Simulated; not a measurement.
# A sum rule for BAs

BAs, cubic, space group F4̄3m (No. 216); a = 4.777 Å. The program computed the response with PBEsol and spin–orbit coupling, for independent particles, on a mesh of 12 × 12 × 12 k-points with the bands interpolated in between, with Gaussian lines of 0.17 eV full width.

All transitions between bands add to the electrons' share of the dielectric constant, ε∞, each weighted by the inverse of its energy.

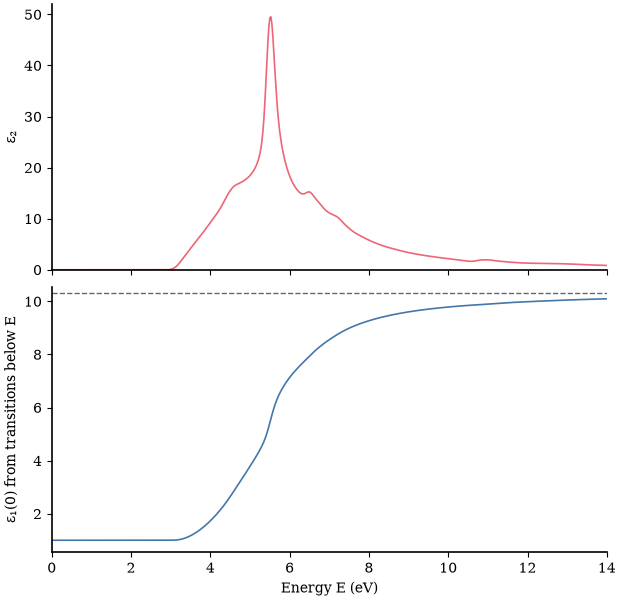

The lower curve adds up the transitions by ε₁(0) = 1 + (2/π) ∫ ε₂(E)/E dE, from zero to the energy on the axis. The dashed line marks where the run's own curve of ε₁ starts, 10.31. Half of what exceeds 1 is reached at 5.5 eV; transitions above 8 eV add 1.04. The integral ends at 10.10, so a small part comes from transitions beyond the plot. Weighted with E instead of 1/E, the same integral counts electrons: up to 14 eV it comes to 6.6 electrons for each BAs.

Without local fields ε∞ as a rule comes out larger than with them. Excitons are missing, so measured absorption is stronger near its onset. Since PBEsol tends to underestimate gaps, a measured ε∞ is probably lower.

Cost of the run (SCF, optical response and bands, PBEsol, spin-orbit, BAs, 2 atoms, k-mesh 8×8×8, cutoff 420 eV, dense mesh 12×12×12): 20 s of wall time on 4 threads of Intel Xeon Platinum 8488C (Sapphire Rapids), shared host.
